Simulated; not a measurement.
# Formation energy and levels of the substitutional impurity B_Mg in MgO (Fm-3m)

Aim: at which Fermi levels does B_Mg in MgO (Fm-3m) change its charge? The model is a cell of 54 host atoms with 1 Mg taken out and 1 B put in.

Program: an electronic-structure code. Level of theory: place-levels on r2SCAN runs: charge-transition levels and formation energies with image-charge correction and potential alignment at the atomic sites; PAW set soft_1. Results are calculated unless marked as measured.

**What experiment says.**

“Electronic structure of alkaline earth and post-transition metal oxides” (2009, arxiv:0908.1581) quotes from earlier work for MgO, rocksalt (bulk crystal): band gap (literature experimental gap) 7.83 eV [Literature value based on experiment; other listed experimental values range from 7.7 to …].

This is a report of a sequence of runs, with most program output left out.

## Step 1: Set-up

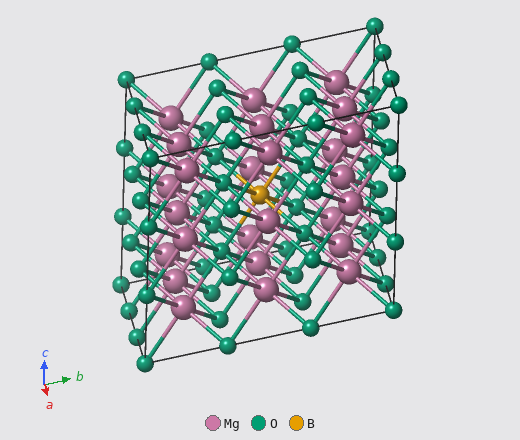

Start, viewed slightly off an axis; magnesium pink, oxygen teal, boron orange. Bonds to atoms that aren't drawn are left out. Some periodic images of atoms are drawn too.

The cell holds 54 atoms: 26 Mg, 27 O and 1 B. Its edges and angles: a = 8.925 Å, b = 8.925 Å, c = 8.925 Å, α = 60.0°, β = 60.0°, γ = 60.0°. It derives from MgO (space group Fm-3m). Nearest the centre at fractional (0.667, 0.667, 0.333): B51 at 0.00 Å, O28 at 2.10 Å, O44 at 2.10 Å, O32 at 2.10 Å, O34 at 2.10 Å, O46 at 2.10 Å, O50 at 2.10 Å, Mg9 at 2.98 Å.

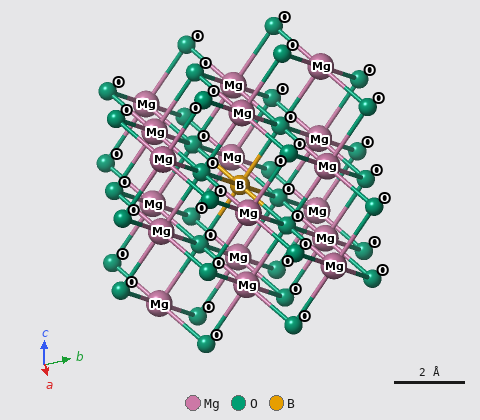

The atoms within 5 Å of the centre.

Structure file:

```xyz
54
Lattice="0.0000 6.3112 6.3112 6.3112 0.0000 6.3112 6.3112 6.3112 0.0000" Properties=species:S:1:pos:R:3 pbc="T T T"
Mg    0.0000    0.0000    0.0000
O     2.1037    2.1037    2.1037
Mg    2.1037    2.1037    0.0000
O     4.2075    4.2075    2.1037
Mg    4.2075    4.2075    0.0000
O     6.3112    6.3112    2.1037
Mg    2.1037    0.0000    2.1037
O     4.2075    2.1037    4.2075
Mg    4.2075    2.1037    2.1037
O     6.3112    4.2075    4.2075
Mg    6.3112    4.2075    2.1037
O     8.4150    6.3112    4.2075
Mg    4.2075    0.0000    4.2075
O     6.3112    2.1037    6.3112
Mg    6.3112    2.1037    4.2075
O     8.4150    4.2075    6.3112
Mg    8.4150    4.2075    4.2075
O    10.5187    6.3112    6.3112
Mg    0.0000    2.1037    2.1037
O     2.1037    4.2075    4.2075
Mg    2.1037    4.2075    2.1037
O     4.2075    6.3112    4.2075
Mg    4.2075    6.3112    2.1037
O     6.3112    8.4150    4.2075
Mg    2.1037    2.1037    4.2075
O     4.2075    4.2075    6.3112
Mg    4.2075    4.2075    4.2075
O     6.3112    6.3112    6.3112
Mg    6.3112    6.3112    4.2075
O     8.4150    8.4150    6.3112
Mg    4.2075    2.1037    6.3112
O     6.3112    4.2075    8.4150
Mg    6.3112    4.2075    6.3112
O     8.4150    6.3112    8.4150
Mg    8.4150    6.3112    6.3112
O    10.5187    8.4150    8.4150
Mg    0.0000    4.2075    4.2075
O     2.1037    6.3112    6.3112
Mg    2.1037    6.3112    4.2075
O     4.2075    8.4150    6.3112
Mg    4.2075    8.4150    4.2075
O     6.3112   10.5187    6.3112
Mg    2.1037    4.2075    6.3112
O     4.2075    6.3112    8.4150
Mg    4.2075    6.3112    6.3112
O     6.3112    8.4150    8.4150
Mg    6.3112    8.4150    6.3112
O     8.4150   10.5187    8.4150
Mg    4.2075    4.2075    8.4150
O     6.3112    6.3112   10.5187
B     6.3112    6.3112    8.4150
O     8.4150    8.4150   10.5187
Mg    8.4150    8.4150    8.4150
O    10.5187   10.5187   10.5187
```

Screening for the image-charge correction: ε∞ = 3.24, ε0 = 10.37, from a response run on this crystal (DFPT, PBEsol) at that run's own cell.

The cell's shortest repeat is 8.9 Å.

## Step 2: What was run first

A transition level is the Fermi level at which two charge states cost the same, so each charge needs its own total energy, at its own relaxed structure.

Random displacements of about 0.05 Å break the site symmetry at the start, so that the relaxation can reach a distorted minimum if there is one. Forces are taken at one point at (¼, ¼, ¼). The cell holds 1 electron more than the neutral one, with a uniform background that keeps it neutral on the whole.

The sampling was tested on the host first: at the k-points planned (1x1x1 shifted 0.25 0.25 0.25) its energy lies 0.020 eV an atom from the dense-mesh value, under the bound of 0.02 eV set for this test; that bounds the host's error, not the defect's.

One state's input; the others differ in charge, spin, start and seed, and in occupations where the table says so.

qm1.relax/input.yaml reads:

```yaml
crystal:
  lattice:
    - [0.0, 2.10374764, 2.10374764]
    - [2.10374764, 0.0, 2.10374764]
    - [2.10374764, 2.10374764, 0.0]
  atoms:
    - { symbol: Mg, position: [0.0, 0.0, 0.0] }
    - { symbol: O, position: [0.5, 0.5, 0.5] }
  supercell: [3, 3, 3]
  defects: [{ substitution: { at: 50, symbol: B } }]
total_charge: -1
basis:
  ecutwfc: 500
  xc_grid: 2
hamiltonian:
  xc: r2scan
  pseudopotentials: { kind: paw, paw: { folder: soft_1 } }
kpoints:
  mp_grid: { grid: [1, 1, 1], shift: [0.25, 0.25, 0.25] }
scf:
  occupations: { method: fixed }
  max_iter: 80
output:
  forces: true
  charged_corrections: { epsilon: 3.24, static_epsilon: 10.37 }
relax:
  f_tol: 0.02
  max_steps: 80
  random_displacement: { amplitude: 0.05, seed: 9708 }
checkpoint:
  write: "../qm1.relax.run"
  compress: false
  write_wavefunctions: true
  write_every: 100000
```

On the command line:

```console
dft run input.yaml --threads 4 --pin off --max-ram 7536MiB --backend cpu --events-out ev --progress --plain --runs-dir out
```

The relaxed structure is kept and the sampling changed to a 2×2×2 shifted mesh.

The run of this state that the levels use, under r2SCAN:

qm1.point/input.yaml reads:

```yaml
crystal:
  checkpoint: "../qm1.relax.run"
  host: checkpoint
total_charge: -1
basis:
  ecutwfc: 500
  xc_grid: 2
hamiltonian:
  xc: r2scan
  pseudopotentials: { kind: paw, paw: { folder: soft_1 } }
kpoints:
  mp_grid: { grid: [2, 2, 2], shift: [0.5, 0.5, 0.5] }
scf:
  occupations: { method: fermi_dirac, width: 0.01 }
  max_iter: 80
output:
  forces: true
  eigenvalues: true
  charged_corrections:
    epsilon: 3.24
    static_epsilon: 10.37
    defect_position: [0.666667, 0.666667, 0.333333]
  eigenstates: { localisation: true }
  populations: true
  band_densities: [{ bands: [v1, v1] }, { bands: [c1, c1] }]
  write_density: true
  write_potential: true
  volumetric_format: npy
  elf: true
checkpoint:
  read: "../qm1.relax.run"
  write: "../qm1.point.run"
  compress: false
  write_wavefunctions: false
  write_every: 100000
```

Relaxations under r2SCAN at one point at (¼, ¼, ¼); times on 4 threads of Arm Neoverse V1, shared host:

```
charge  moment (μB)  occupations    outcome  steps  largest displacement against the far atoms (Å)     time
    −1            0        fixed  converged     12                                            0.61  2.2 min
     0            1        fixed  converged     12                                            0.69  5.1 min
    +1            0        fixed  converged     13                                            0.92  2.3 min
```

Single points under r2SCAN at a 2×2×2 shifted mesh; times on 4 threads of Arm Neoverse V1, shared host:

```
charge  moment (μB)  occupations    outcome     time
    −1            0  fermi-dirac  converged     68 s
     0            1  fermi-dirac  converged  2.4 min
    +1            0  fermi-dirac  converged     61 s
```

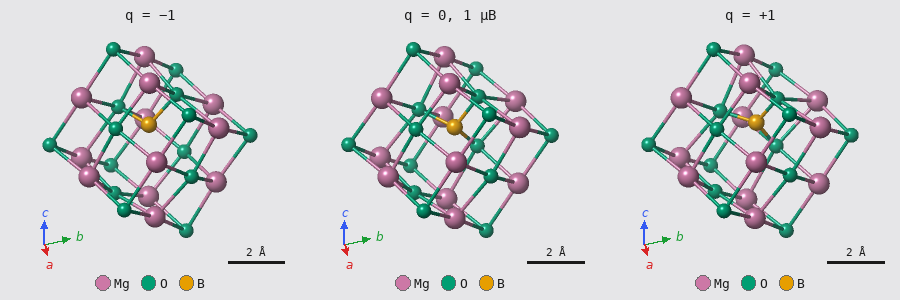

The structures near the centre after relaxation with r2SCAN, by charge.

Distances (Å) from B51 to the nearest atoms after relaxation with r2SCAN:

```
charge  moment (μB)      1.      2.      3.       4.       5.       6.
    −1            0  O 1.53  O 1.53  O 2.41   O 2.41  Mg 2.53  Mg 2.76
     0            1  O 1.54  O 1.54  O 1.54  Mg 2.55  Mg 2.55  Mg 2.55
    +1            0  O 1.40  O 1.40  O 1.41  Mg 2.44  Mg 2.44  Mg 2.44
```

## Step 3: Levels against the band edges, r2SCAN

A charged cell interacts with its images and the background, and its potential has another zero than the host's. place-levels removes the first by a point-charge model, screened by the static dielectric constant since the ions have relaxed around the charge, and the second by comparing potentials at atoms far from the defect.

The host is a run of the defect-free crystal in the same cutoffs, grids and k-points, so that basis and sampling errors cancel in part in the differences. The host is run in a cell of 2 atoms on a matching mesh. Its band edges are searched through the zone by a band path, so the gap is smaller than, or equal to, that on the mesh. Chemical potentials are energies per atom of Mg (hcp) and B (alpha-rhombohedral (B12)), run with the same functional and cutoff.

levels.point.yaml reads:

```yaml
host:
  run: host.point.run
states: [qm1.point.run, q0_M1.point.run, qp1.point.run]
geometry_from:
  qm1.point.run: qm1.relax.run
  q0_M1.point.run: q0_M1.relax.run
  qp1.point.run: qp1.relax.run
chemical_potentials:
  Mg:
    energy: -1926.407918
    dataset: "<sha256 of the dataset>"
  B:
    energy: -156.554104
    dataset: <sha256 of the dataset>
epsilon: 3.24
static_epsilon: 10.37
vertical:
  - { from: qm1.point.run, to: qm1.point_neutral.run }
  - { from: qp1.point.run, to: qp1.point_neutral.run }
```

On the command line:

```console
dft place-levels levels.point.yaml -- --threads 4 --pin off --max-ram 7536MiB
```

Wall time 0.34 s (4 threads of Arm Neoverse V1, shared host).

Levels between the charges placed, in eV above the valence top:

```
        gap (eV)  (+1/0)  (0/−1)
r2SCAN      5.68    4.79    5.86
```

Corrections by state:

```
charge  moment (μB)  image terms and alignment (eV)  band filling (eV)  ε used  over the lowest of its charge, as the program ranks them, band filling apart (eV)
    +1          0.0                           0.066                  -   10.37                                                                              0.000
     0          1.0                           0.000                  -       -                                                                              0.000
    −1          0.0                           0.417                  -   10.37                                                                              0.000
```

The charged structures listed were also run neutral, and place-levels reads from each pair, by the potential or the spins, how wide the charge is by which they differ; that can be the carrier of either run.

```
charge  rms radius (Å)  spread where it is widest against the cell (Å)  wide from (Å)  reading
    +1             2.4                                            1.44           1.26     wide
    −1             1.6                                            0.95           1.26   narrow
```

The neutral runs of these pairs need not share the spin of the lowest neutral state, and very wide values only mean spread over the cell.

From the program's caveats on the states, each cut to its opening words:

- charge +1: it parts from the run at its places by a charge that spreads by about 1.4 Å along one vector (1.3 Å or more is wide), by its potential at epsilon 3.24, taken [...]
- charge +1, 0 (1 μB), −1: its alignment with the host at atomic sites is doubtful: the cell is too small to show whether the defect's potential has decayed: take a larger one
- charge +1: the far atoms show a dipole or second moment of the defect's charge, for which the correction takes or leaves out 0.442 eV: further moments aren't read, and [...]
- charge 0 (1 μB): the far atoms show a dipole or second moment of the defect's charge, for which the correction takes or leaves out 0.502 eV: further moments aren't read, and [...]
- charge 0 (1 μB): flagged: stability check not made
- charge −1: the far atoms show a dipole or second moment of the defect's charge, for which the correction takes or leaves out 0.357 eV: further moments aren't read, and [...]

Chemical potentials of the elements' reference phases, run alike. Formation energy by charge state (elemental references; gap 5.68 eV):

```
charge  at valence top (eV)  at conduction bottom (eV)  correction included (eV)
    +1                 1.18                       6.86                      0.07
     0                 5.98                       5.98                      0.00
    −1                11.84                       6.16                      0.42
```

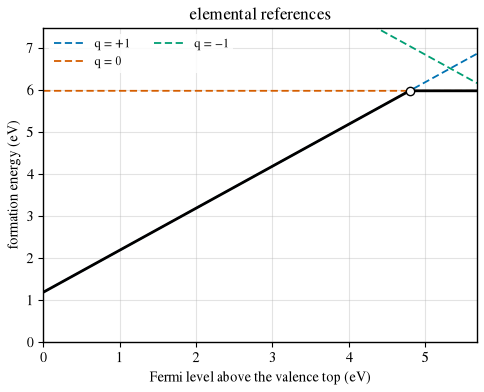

Formation energy against Fermi level; the thick line follows the lowest charge state and circles mark the transition levels.

Charge transition levels, in eV, zero at the valence-band top of the host:

```
      conduction bottom  valence top
B_Mg               5.68         0.00
```

```
       level  energy (eV)
B_Mg  (+1/0)         4.79
B_Mg  (0/−1)         5.86
```

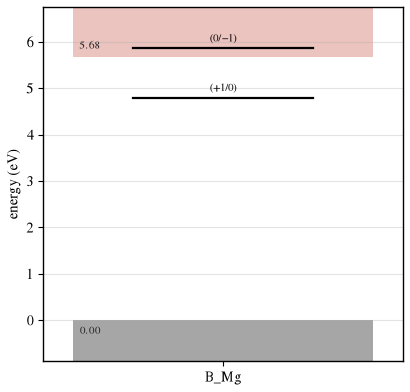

Charge transition levels. Shaded: valence and conduction bands.

## Step 4: Effect of the sampling

The relaxations' own energies give the levels at their sampling, for comparison.

levels.relax_mesh.yaml reads:

```yaml
host:
  run: host.relax.run
states: [qm1.relax.run, q0_M1.relax.run, qp1.relax.run]
chemical_potentials:
  Mg:
    energy: -1926.407918
    dataset: "<sha256 of the dataset>"
  B:
    energy: -156.554104
    dataset: <sha256 of the dataset>
```

On the command line:

```console
dft place-levels levels.relax_mesh.yaml -- --threads 4 --pin off --max-ram 7536MiB
```

Run time: 0.12 s. Hardware: 4 threads.

Levels between neighbouring charges, in eV above the valence top:

```
                        gap (eV)  (+1/0)  (0/−1)
one point at (¼, ¼, ¼)      5.66    4.71    5.66
  a 2×2×2 shifted mesh      5.68    4.79    5.86
```

Going from one point at (¼, ¼, ¼) to a 2×2×2 shifted mesh moves the levels that carry no band-filling term by up to 0.20 eV and formation energies against the elements by up to 0.34 eV.

## Step 5: Summary of results

```yaml
gap_of_the_host: 5.68 eV (r2SCAN)
level_plus_1_over_0: 4.79 eV above the valence top
level_0_minus_1: 5.86 eV above the valence top, past the conduction bottom
lowest_of_the_charges_placed_just_above_the_valence_top_0p02_ev: +1
lowest_of_the_charges_placed_just_below_the_conduction_bottom_0p02_ev: 0
lowest_formation_energy_at_mid_gap_of_the_charges_run_elemental_references: 4.02 eV
```

In words: Of the charges placed (−1, 0 and +1), the lowest changes at 4.79 eV (+1/0) above the valence top, in a gap of 5.68 eV. Charges above +1 were not placed, so these runs say nothing of levels that involve them. States placed: +1 at 0 μB; 0 at 1 μB; −1 at 0 μB. Other spin states or structures, where not listed, weren't placed. At charge +1 the atom put in ends up to 0.9 Å from its starting place, so the name tells the start alone and the levels can join different sites. B is taken at its element; compounds, which aren't counted here, bound the chemical potentials and would shift these formation energies. Going from one point at (¼, ¼, ¼) to a 2×2×2 shifted mesh moves the levels that carry no band-filling term by up to 0.20 eV and formation energies against the elements by up to 0.34 eV. The program doubts the alignment of potentials for at least one state, a sign that the cell is small. What this leaves open: the images are only 8.9 Å apart; r2SCAN makes the gap too small and tends to spread out bound carriers; where a gas molecule sets a chemical potential or the host's formation energy, its binding is uncorrected; force components of up to 0.41 eV/Å remain in a run at the final settings.

Comparison with the measured values:

| quantity | measured | r2SCAN |
| --- | --- | --- |
| band gap (least gap of the host) (eV) | 7.83 | 5.68 (-2.15 eV) |

Measured values from arxiv:0908.1581 (2009).

Verdict: The band gap is off by -2.15 eV: a clear miss. Local and semilocal functionals usually give gaps below the measured ones. Zero-point and thermal motion shift the measured gap.

[Logs are printed without paths, hosts, clocks, repeated set-up lines and the standing remarks that a program may print on its own settings, such as how far it seeks lower states.]

[Hosts, paths, dates, database ids (printed as entryN), source tags and the programs' standing remarks are cut or masked in the printed files.]

[Where a table of states has a column of steps, it counts the stored structures, which are thinned; the runs took as many ionic steps or more.]

[A defect's name tells the site on which it was built; relaxed atoms can leave that site.]

[For some hosts the program warned that the k-mesh of the response run may be too coarse for force constants and the static dielectric constant; such warnings are not shown here.]
